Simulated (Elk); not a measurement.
## Cost against accuracy in the optics of RbScS2

How far do the settings move the optical read-outs of RbScS2?

Method: DFT, LDA, all-electron APW+lo, Dirac cores, scalar-relativistic bands, independent-particle optical response without local fields, in Elk 11.2.3 (patched build).

## (1) The structure

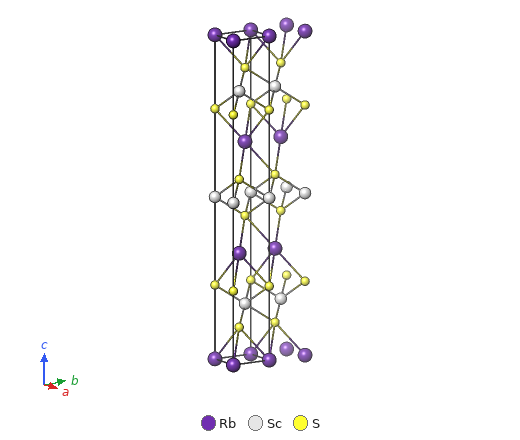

Start, viewed slightly off an axis; rubidium purple, scandium white, sulfur yellow. 1×2×1 cells are drawn. This picture shows the conventional cell, with its axes. Bonds to atoms that aren't drawn are left out. Some periodic images of atoms are drawn too.

## (2) Ground state

First the ground state: is it a metal or has it a gap?

This step: DFT, LDA, all-electron APW+lo, Dirac cores, scalar-relativistic bands, ground state (Elk 11.2.3 (patched build)).

Contents of elk.in:

```
tasks
  0
  120

xctype
  3

nempty
  9

lorbcnd
  .true.

rgkmax
  7.0

swidth
  0.0018375

maxscl
  100

epsengy
  1e-05

sppath
  './'

avec
  3.618731042377 2.089275341441 14.271211693174
  -3.618731042377 2.089275341441 14.271211693174
  0.000000000000 -4.178550682883 14.271211693174

atoms
  3
  'Rb.in'
  1
  0.000000000000 0.000000000000 0.000000000000   0.000 0.000 0.000
  'Sc.in'
  1
  0.500000000000 0.500000000000 0.500000000000   0.000 0.000 0.000
  'S.in'
  2
  0.771890000000 0.771890000000 0.771890000000   0.000 0.000 0.000
  0.228110000000 0.228110000000 0.228110000000   0.000 0.000 0.000

ngridk
  8 8 8
```

Started as:

```console
> OMP_NUM_THREADS=4 elk
```

Numbers of over 12 decimals in the logs are rounded to 6 here.

Output:

```text
┌─────────────────────────┐
│ Elk code version 11.2.3 │
└─────────────────────────┘

All units are atomic (Hartree, Bohr, etc.)

┌─────────────────────────────────────────────────┐
│ Ground-state run starting from atomic densities │
└─────────────────────────────────────────────────┘

Lattice vectors :
   3.618731042       2.089275341       14.27121169
  -3.618731042       2.089275341       14.27121169
   0.000000000      -4.178550683       14.27121169

Reciprocal lattice vectors :
  0.8681475956      0.5012252480      0.1467566418
[...]
interstitial                :    6.401603561
 muffin-tins (core leakage)
  species : 1 (Rb)
[...]
species : 2 (Sc)
[...]
species : 3 (S)
   atom 1                    :    14.55407808     (  0.6413336658E-04)
   atom 2                    :    14.55407808     (  0.6413336658E-04)
 total in muffin-tins        :    83.59839644
 total calculated charge     :    89.99879481
 total charge                :    90.00000000
 error                       :   0.1205186973E-02

┌──────────────────────────────┐
│ Self-consistent loop stopped │
└──────────────────────────────┘

Wrote STATE.OUT
[key lines of the parts left out:]
total energy                :     -4536.7197713150
```

Run time: 39 s. Hardware: 4 threads of Arm Neoverse V1, shared host; peak memory 0.2 GiB; 2.2 min of CPU time.

Numbers from this step:

| Quantity | Value |
| --- | --- |
| total energy | -4537 Ha |
| Fermi energy | 4.692 eV |
| DOS at the Fermi level | 1.93e-7 states/eV/cell |
| gap on the k-mesh | 1.558 eV |
| direct gap on the mesh | 2.344 eV |

There is a gap, 1.56 eV on this mesh (points off the mesh can give less), so no carriers' term is needed.

## (3) Independent particles

With the density converged, the vertical transitions are summed over the zone.

This step: DFT, LDA, all-electron APW+lo, Dirac cores, scalar-relativistic bands, independent-particle optical response without local fields (Elk 11.2.3 (patched build)).

elk.in: that of step 2 with these lines changed.

```diff
@@ -1,4 +1,7 @@
 tasks
-  0
-  120
+  121
+
+optcomp
+  1 1
+  3 3
 
@@ -17,9 +20,7 @@
 swidth
-  0.0018375
+  0.0055124
 
-maxscl
-  100
-
-epsengy
-  1e-05
+wplot
+  400 100 0
+  0.0 0.58799
```

Started as:

```console
> OMP_NUM_THREADS=4 elk
```

Output:

```text
┌─────────────────────────────────┐
│ Elk code version 11.2.3 started │
└─────────────────────────────────┘

┌────────────────────┐
│ Current task : 121 │
└────────────────────┘

Info(dielectric):
 dielectric tensor written to EPSILON_ij.OUT
 optical conductivity written to SIGMA_ij.OUT
 for components
  i = 1, j = 1
  i = 3, j = 3

┌──────────────────┐
│ Elk code stopped │
└──────────────────┘
```

Wall time 2.7 s (4 threads); peak memory 0.07 GiB.

This step gave:

* electronic dielectric constant ε∞, mean over x, y and z (by symmetry where fewer were run): 6.629

The Im ε has structure finer than the step of the table below, so its rows give means over 1 eV, whole bins alone (the curve runs from 0 to 16.0 eV). Peaks (eV: height): E ∥ x 2.7: 8.62, 5.0: 7.12, 7.3: 4.11; E ∥ z 3.0: 5.28, 4.8: 6.89, 7.4: 6.99.

Sum at mesh points, not converged in k; values under the direct gap are tails of Lorentzian lines. Table of Im ε by photon energy; means over each step:

```csv
photon energy (eV),E ∥ x,E ∥ z
1,0.158,0.0877
2,1.67,0.632
3,6.80,3.67
4,5.42,4.36
5,6.67,6.18
6,5.21,4.86
7,3.37,5.42
8,3.12,4.88
9,2.79,2.90
10,2.46,2.57
11,2.00,2.09
12,1.77,1.61
13,1.47,1.23
14,1.56,1.05
15,1.49,0.816
```

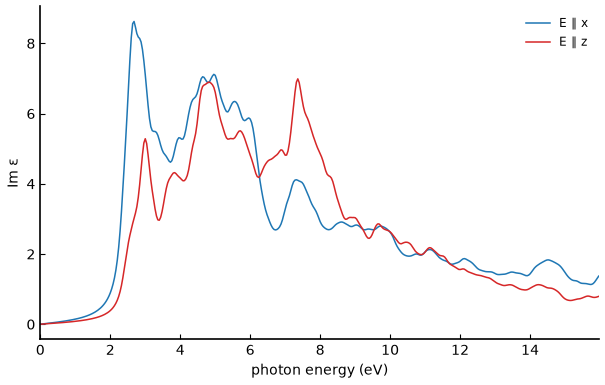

Im ε against photon energy.

## (4) RPA with local fields

Local fields let the induced charge screen the field inside the cell, which as a rule lowers ε, most along directions where the density is uneven.

This step: DFT, LDA, all-electron APW+lo, Dirac cores, scalar-relativistic bands, RPA, optical limit (Elk 11.2.3 (patched build)).

elk.in: that of step 3 with these lines changed.

```diff
@@ -1,3 +1,9 @@
 tasks
-  121
+  320
+
+fxctype
+  1
+
+gmaxrf
+  2.0
```

Started as:

```console
> OMP_NUM_THREADS=4 elk
```

Output:

```text
┌─────────────────────────────────┐
│ Elk code version 11.2.3 started │
└─────────────────────────────────┘

┌────────────────────┐
│ Current task : 320 │
└────────────────────┘

Info(tddftlr):
 Dielectric tensor written to EPSILON_TDDFT_ij.OUT
 Inverse written to EPSINV_TDDFT_ij.OUT
 Macroscopic part written to EPSM_TDDFT_ij.OUT
 for components
  i = 1, j = 1
  i = 3, j = 3

 Faraday angle parameters Δδ and Δβ written to FARADAY.OUT
 MOKE Kerr angle written to KERR_TDDFT.OUT
 Magnetic linear dichroism (MLD) spectrum written to MLD.OUT

 Note that the q-vector is zero and therefore the head of the
 tensor is a 3 × 3 matrix and the wings are 3 × ngrf matrices

┌──────────────────┐
│ Elk code stopped │
└──────────────────┘
```

Elapsed: 10 min, on 4 threads; peak memory 0.37 GiB; 38 min of CPU time.

Numbers from this step:

```
electronic dielectric constant ε∞, mean over x, y and z (by symmetry where fewer were run) : 5.628
```

The runs together, line E ∥ x. Im ε, E ∥ x against photon energy; read off at these points:

```csv
photon energy (eV),base run,RPA with local fields
0.0,0,-
1.0,0.145,0.122
2.0,0.893,0.722
2.7,8.54,7.08
3.0,7.11,6.22
4.0,5.30,4.80
5.0,7.09,6.35
6.0,5.84,5.73
7.0,3.29,2.99
7.3,4.11,3.75
8.0,2.92,2.66
9.0,2.82,2.17
10.0,2.62,2.04
11.0,2.06,1.49
12.0,1.79,1.47
13.0,1.44,1.30
14.0,1.43,1.16
15.0,1.47,1.31
```

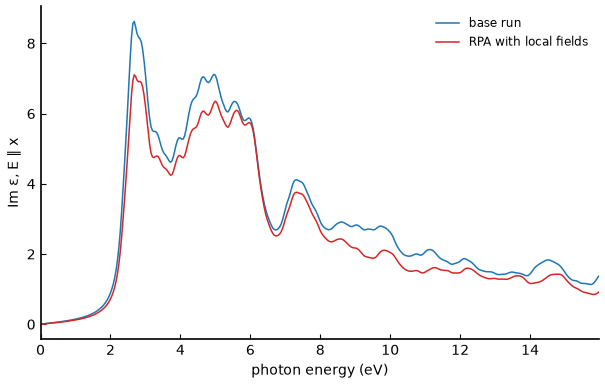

Im ε, E ∥ x against photon energy.

ε∞ goes from 6.63 to 5.63, at 15 times the base run's time with the bands' step included (this step alone took 10 min, against 2.7 s).

## (5) Bootstrap kernel

A long-range kernel whose strength is iterated with ε.

This step: DFT, LDA, all-electron APW+lo, Dirac cores, scalar-relativistic bands, linear-response TDDFT with the bootstrap kernel, optical limit (Elk 11.2.3 (patched build)).

elk.in: that of step 4 with these lines changed.

```diff
@@ -4,3 +4,3 @@
 fxctype
-  1
+  210
```

Started as:

```console
> OMP_NUM_THREADS=4 elk
```

Output:

```text
┌─────────────────────────────────┐
│ Elk code version 11.2.3 started │
└─────────────────────────────────┘

┌────────────────────┐
│ Current task : 320 │
└────────────────────┘
Info(tddftlr): done 10 bootstrap iterations
 head of matrix v⁻¹⸍² f_xc v⁻¹⸍² :   0.1318356430
  multiplied by -4π gives α :   -1.656695550

Info(tddftlr):
 Dielectric tensor written to EPSILON_TDDFT_ij.OUT
 Inverse written to EPSINV_TDDFT_ij.OUT
 Macroscopic part written to EPSM_TDDFT_ij.OUT
 for components
  i = 1, j = 1
  i = 3, j = 3

 Faraday angle parameters Δδ and Δβ written to FARADAY.OUT
 MOKE Kerr angle written to KERR_TDDFT.OUT
 Magnetic linear dichroism (MLD) spectrum written to MLD.OUT

 Note that the q-vector is zero and therefore the head of the
 tensor is a 3 × 3 matrix and the wings are 3 × ngrf matrices

┌──────────────────┐
│ Elk code stopped │
└──────────────────┘
```

The job ended after 10 min (4 threads; peak memory 0.33 GiB; 38 min of CPU time).

Read-outs, printed or worked out from the files:

```
electronic dielectric constant ε∞, mean over x, y and z (by symmetry where fewer were run) : 6.225
```

The Im ε, E ∥ x has structure finer than the step of the table below, so its rows give means over 1 eV, whole bins alone (the curve runs from 0.0400 to 16.0 eV). Peaks (eV: height): RPA with local fields 2.7: 7.10, 5.0: 6.35, 7.3: 3.76; bootstrap kernel 2.6: 9.93, 4.6: 6.81, 7.3: 3.67.

The runs together, line E ∥ x. Table of Im ε, E ∥ x by photon energy; means over each step:

```csv
photon energy (eV),RPA with local fields,bootstrap kernel
1,0.132,0.176
2,1.32,2.07
3,5.80,7.29
4,4.85,5.70
5,5.97,6.39
6,5.09,4.81
7,3.11,3.03
8,2.81,2.65
9,2.15,2.06
10,1.89,1.83
11,1.53,1.51
12,1.52,1.49
13,1.31,1.30
14,1.27,1.26
15,1.24,1.23
```

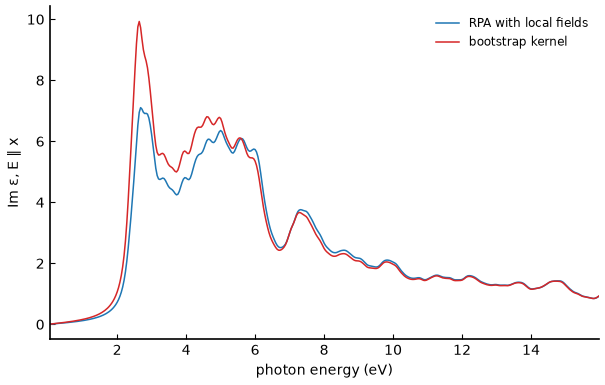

Im ε, E ∥ x against photon energy.

Against “RPA with local fields”: ε∞ goes from 5.63 to 6.22, at about the same cost with the bands' step included (this step alone took 10 min, against 10 min).

## (6) Ground state with PBE

The potential changes, so the ground state is converged anew from the last density.

This step: DFT, PBE, all-electron APW+lo, Dirac cores, scalar-relativistic bands, ground state (Elk 11.2.3 (patched build)).

elk.in: that of step 5 with these lines changed.

```diff
@@ -1,16 +1,7 @@
 tasks
-  320
-
-fxctype
-  210
-
-gmaxrf
-  2.0
-
-optcomp
-  1 1
-  3 3
+  1
+  120
 
 xctype
-  3
+  20
 
@@ -26,7 +17,9 @@
 swidth
-  0.0055124
+  0.0018375
 
-wplot
-  400 100 0
-  0.0 0.58799
+maxscl
+  100
+
+epsengy
+  1e-05
```

Started as:

```console
> OMP_NUM_THREADS=4 elk
```

Output:

```text
 :   0.5124578533E-05
 (states/Hartree/unit cell)

Estimated indirect band gap :   0.5733900416E-01
 from k-point 1 to k-point 21
Estimated direct band gap   :   0.8626861965E-01
 at k-point 1

Charges :
 core                        :    58.00000000
 valence                     :    32.00000000
 interstitial                :    6.400826825
 muffin-tins (core leakage)
  species : 1 (Rb)
   atom 1                    :    35.42576686     (  0.9291403688E-04)
  species : 2 (Sc)
[...]
interstitial                :    6.345082355
 muffin-tins (core leakage)
  species : 1 (Rb)
[...]
species : 2 (Sc)
[...]
species : 3 (S)
   atom 1                    :    14.58767558     (  0.7072831344E-04)
   atom 2                    :    14.58767558     (  0.7072831344E-04)
 total in muffin-tins        :    83.65491764
 total calculated charge     :    89.99873693
 total charge                :    90.00000000
 error                       :   0.1263071014E-02

┌──────────────────────────────┐
│ Self-consistent loop stopped │
└──────────────────────────────┘

Wrote STATE.OUT
[key lines of the parts left out:]
total energy                :     -4544.3546592637
```

It took 43 s on 4 threads; peak memory 0.22 GiB; 2.4 min of CPU time.

Numbers from this step:

| Quantity | Value |
| --- | --- |
| total energy | -4544 Ha |
| Fermi energy | 5.006 eV |
| DOS at the Fermi level | 3.26e-8 states/eV/cell |
| gap on the k-mesh | 1.741 eV |
| direct gap on the mesh | 2.498 eV |

With PBE the gap on the mesh is 1.74 eV, against 1.56 eV in the first ground state.

## (7) Functional PBE

The cell stays as it is, so only the potential changes with the functional.

This step: DFT, PBE, all-electron APW+lo, Dirac cores, scalar-relativistic bands, independent-particle optical response without local fields (Elk 11.2.3 (patched build)).

elk.in: that of step 6 with these lines changed.

```diff
@@ -1,4 +1,7 @@
 tasks
-  1
-  120
+  121
+
+optcomp
+  1 1
+  3 3
 
@@ -17,9 +20,7 @@
 swidth
-  0.0018375
+  0.0055124
 
-maxscl
-  100
-
-epsengy
-  1e-05
+wplot
+  400 100 0
+  0.0 0.58799
```

Started as:

```console
> OMP_NUM_THREADS=4 elk
```

Output:

```text
┌─────────────────────────────────┐
│ Elk code version 11.2.3 started │
└─────────────────────────────────┘

Info(readinput): the functional depends on the density's gradient
 muffin-tin radial points multiplied by    2.00000
 (not where nrmtscf is given)

┌────────────────────┐
│ Current task : 121 │
└────────────────────┘

Info(dielectric):
 dielectric tensor written to EPSILON_ij.OUT
 optical conductivity written to SIGMA_ij.OUT
 for components
  i = 1, j = 1
  i = 3, j = 3

┌──────────────────┐
│ Elk code stopped │
└──────────────────┘
```

Run time: 2.8 s. Hardware: 4 threads; peak memory 0.07 GiB; 11 s of CPU time.

Numbers from this step:

```
electronic dielectric constant ε∞, mean over x, y and z (by symmetry where fewer were run) : 6.187
```

The Im ε, E ∥ x has structure finer than the step of the table below, so its rows give means over 1 eV, whole bins alone (the curve runs from 0 to 16.0 eV). Peaks (eV: height): base run 2.7: 8.62, 5.0: 7.12, 7.3: 4.11; functional PBE 2.8: 7.95, 4.8: 7.21, 7.5: 3.98.

The runs together, line E ∥ x. Table of Im ε, E ∥ x by photon energy; means over each step:

```csv
photon energy (eV),base run,functional PBE
1,0.158,0.123
2,1.67,0.884
3,6.80,6.24
4,5.42,5.04
5,6.67,6.58
6,5.21,5.13
7,3.37,3.03
8,3.12,3.28
9,2.79,2.80
10,2.46,2.60
11,2.00,2.04
12,1.77,1.77
13,1.47,1.47
14,1.56,1.35
15,1.49,1.59
```

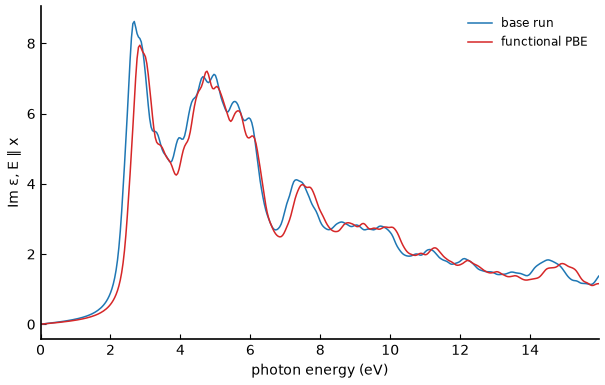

Im ε, E ∥ x, plotted against photon energy.

ε∞ goes from 6.63 to 6.19, at about the same cost with the bands' step included (this step alone took 2.8 s, against 2.7 s).

## (8) Ground state with TB-mBJ

This step: DFT, mBJ, all-electron APW+lo, Dirac cores, scalar-relativistic bands, ground state (Elk 11.2.3 (patched build)).

elk.in: that of step 7 with these lines changed.

```diff
@@ -1,10 +1,10 @@
 tasks
-  121
-
-optcomp
-  1 1
-  3 3
+  1
+  120
 
 xctype
-  20
+  100 208 12
+
+metagga
+  .true.
 
@@ -20,7 +20,9 @@
 swidth
-  0.0055124
+  0.0018375
 
-wplot
-  400 100 0
-  0.0 0.58799
+maxscl
+  100
+
+epsengy
+  1e-05
```

Started as:

```console
> OMP_NUM_THREADS=4 elk
```

Output:

```text
nt 21
Estimated direct band gap   :   0.9201866772E-01
 at k-point 1

Charges :
 core                        :    58.00000000
 valence                     :    32.00000000
 interstitial                :    6.343209088
 muffin-tins (core leakage)
  species : 1 (Rb)
   atom 1                    :    35.44024279     (  0.9335066761E-04)
  species : 2 (Sc)
   atom 1                    :    19.03883592     ( -0.2089343809E-07)
  species : 3 (S)
   atom 1                    :    14.58885610     (  0.7112396647E-04)
[...]
muffin-tins (core leakage)
  species : 1 (Rb)
[...]
species : 2 (Sc)
[...]
species : 3 (S)
   atom 1                    :    14.69833322     (  0.6586768741E-04)
   atom 2                    :    14.69833322     (  0.6586768741E-04)
 total in muffin-tins        :    83.88023596
 total calculated charge     :    89.99834695
 total charge                :    90.00000000
 error                       :   0.1653045574E-02

Tran-Blaha '09 constant c :    1.285224189

┌──────────────────────────────┐
│ Self-consistent loop stopped │
└──────────────────────────────┘

Wrote STATE.OUT
[key lines of the parts left out:]
total energy                :     -4352.5173463167
```

Elapsed: 2.6 min, on 4 threads; peak memory 0.44 GiB.

This step gave:

- Fermi energy: 5.194 eV
- DOS at the Fermi level: 2.00e-9 states/eV/cell
- gap on the k-mesh: 2.568 eV
- direct gap on the mesh: 3.101 eV

With TB-mBJ the gap on the mesh is 2.57 eV, against 1.56 eV in the first ground state.

(Continued in part 2 of 2.)

[Machine, clock and banner lines and Python warnings are left out of the logs.]

[Logs are printed without paths, hosts, clocks, repeated set-up lines and the standing remarks that a program may print on its own settings, such as how far it seeks lower states.]

[Hosts, paths, dates, database ids (printed as entryN), source tags and the programs' standing remarks are cut or masked in the printed files.]
